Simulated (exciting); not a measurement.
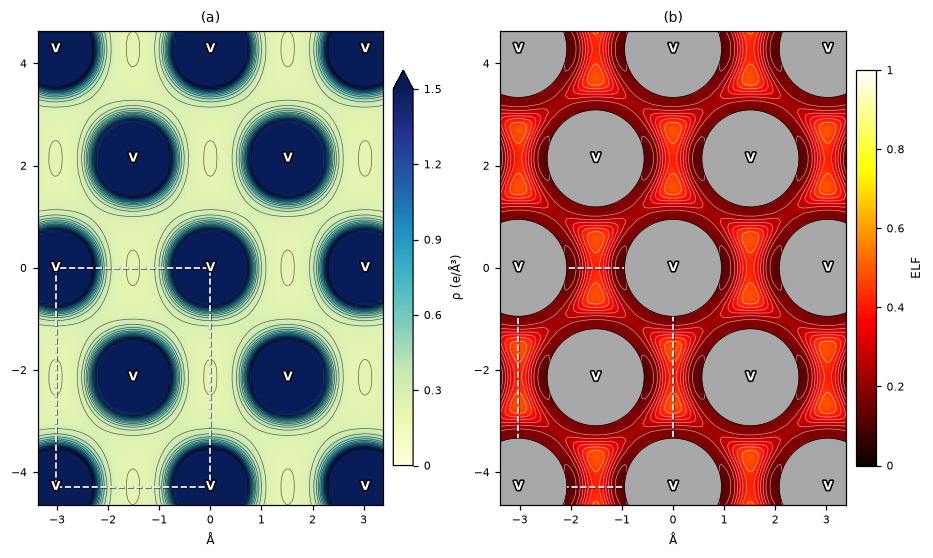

V. (a) electron density; (b) electron localisation function on the (11̄0) plane of the conventional cell. Grey discs cover the atomic cores in the ELF map.

Space group Im-3m; spin-polarised.

All numbers below come from exciting Kohn-Sham DFT of a periodic cell, LDA, all-electron LAPW+lo, shipped species files in exciting.

The calculation treats all electrons.

Input file:

```
<input>
  <title>V</title>
  <structure speciespath="./" tshift="false">
    <crystal scale="1">
      <basevect>-2.861706756827 2.861706756827 2.861706756827</basevect>
      <basevect>2.861706756827 -2.861706756827 2.861706756827</basevect>
      <basevect>2.861706756827 2.861706756827 -2.861706756827</basevect>
    </crystal>
    <species speciesfile="V.xml" rmt="2">
      <atom coord="0.000000000000 0.000000000000 0.000000000000" bfcmt="0 0 -8"/>
    </species>
  </structure>
  <groundstate do="fromscratch" ngridk="12 12 12" rgkmax="9" gmaxvr="14" lmaxapw="10" lmaxmat="10" lmaxvr="8" xctype="LDA_PW" stype="Fermi Dirac" swidth="0.00183747" nempty="20" ValenceRelativity="iora*" epsengy="1e-05" epspot="1e-05" maxscl="90" outputlevel="high">
    <spin reducebf="0.5"/>
  </groundstate>
  <properties>
    <bandstructure>
      <plot1d>
        <path steps="80">
          <point coord="0 0 0" label="G"/>
          <point coord="0.5 -0.5 0.5" label="H"/>
          <point coord="0 0 0.5" label="N"/>
          <point coord="0 0 0" label="G"/>
          <point coord="0.25 0.25 0.25" label="P"/>
          <point coord="0.5 -0.5 0.5" label="H" breakafter="true"/>
          <point coord="0.25 0.25 0.25" label="P"/>
          <point coord="0 0 0.5" label="N"/>
        </path>
      </plot1d>
    </bandstructure>
    <dos nwdos="300" winddos="-0.6 0.5" inttype="tetra" ngrdos="100" nsmdos="2"/>
    <chargedensityplot>
      <plot3d>
        <box grid="14 14 14">
          <origin coord="0 0 0"/>
          <point coord="1 0 0"/>
          <point coord="0 1 0"/>
          <point coord="0 0 1"/>
        </box>
      </plot3d>
    </chargedensityplot>
    <elfplot>
      <plot3d>
        <box grid="14 14 14">
          <origin coord="0 0 0"/>
          <point coord="1 0 0"/>
          <point coord="0 1 0"/>
          <point coord="0 0 1"/>
        </box>
      </plot3d>
    </elfplot>
    <exccplot>
      <plot3d>
        <box grid="14 14 14">
          <origin coord="0 0 0"/>
          <point coord="1 0 0"/>
          <point coord="0 1 0"/>
          <point coord="0 0 1"/>
        </box>
      </plot3d>
    </exccplot>
  </properties>
</input>
```

Run with:

```sh
OMP_NUM_THREADS=1 exciting_smp
```

Below, planes, directions and counts refer to the conventional cell (a = 3.03 Å, b = 3.03 Å, c = 3.03 Å, α = 90.00°, β = 90.00°, γ = 90.00°).

**What do the fields say about this system?**

- Atoms in the plane: V.
- V–V (2.62 Å): ρ at the midpoint is about 0.28 e/Å³; the ELF is about 0.25 at the midpoint (no shared electron pair shows on this line).
- Between the atoms the lowest density in this plane is 0.22 e/Å³.

Timing: the LDA band structure behind this took 2.2 min of wall time on one thread of Arm Neoverse V2. The host was shared with other jobs.
